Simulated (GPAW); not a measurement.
# The P K edge of BaRu₂P₂: what the core hole does

BaRu₂P₂ (space group I4/mmm, No. 139), with a = 4.037 Å and c = 12.309 Å. The absorbing P atom has four Ru at 2.31 Å as nearest neighbours. The P K edge was computed with LDA in GPAW, from dipole transitions into the empty bands. Each line is drawn as a Gaussian of 0.9 eV full width that widens to 3.5 eV at 25 eV.

Both curves are for the same site and scaled to the same mean over the first 20 eV, so a change of the whole doesn't show. Each counts energy from its own Fermi level.

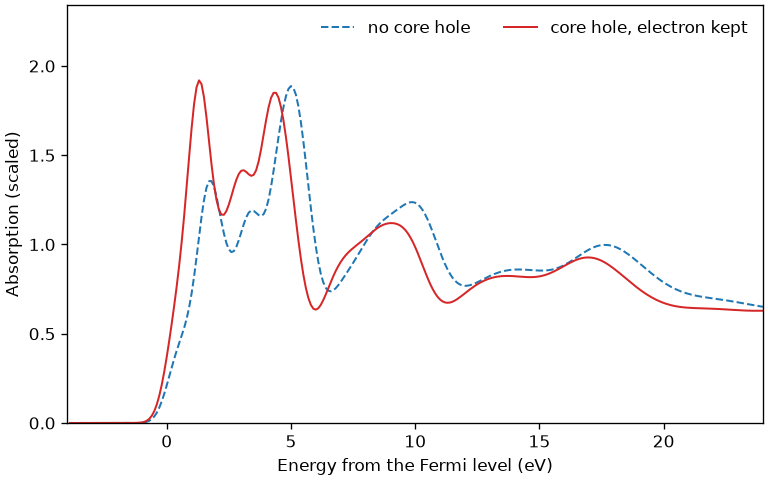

With the hole, the first 6 eV of the scaled curve hold 15 % more weight than without it. Point by point the curves differ by up to 50 % of the greatest height. The cell is small for a core hole: its images are 6.8 Å away. The structure is taken as given: this run doesn't tell whether it is the form that the compound takes at room conditions.

Measured cost of the runs behind these results (GPAW, LDA, BaP2Ru2, cutoff 430 eV), all on 4 MPI ranks of Arm Neoverse V2, shared host:

| run | atoms | k-mesh | spectrum's k-mesh | empty bands | core hole | wall time |
| --- | --- | --- | --- | --- | --- | --- |
| SCF | 5 | 9×9×9 | – | – | – | 69 s |
| core-level spectrum | 5 | 12×12×12 | 11×11×11 | 73 | – | 5.8 min |
| core-level spectrum | 20 | 4×3×3 | 5×4×4 | 281 | XCH | 19 min |
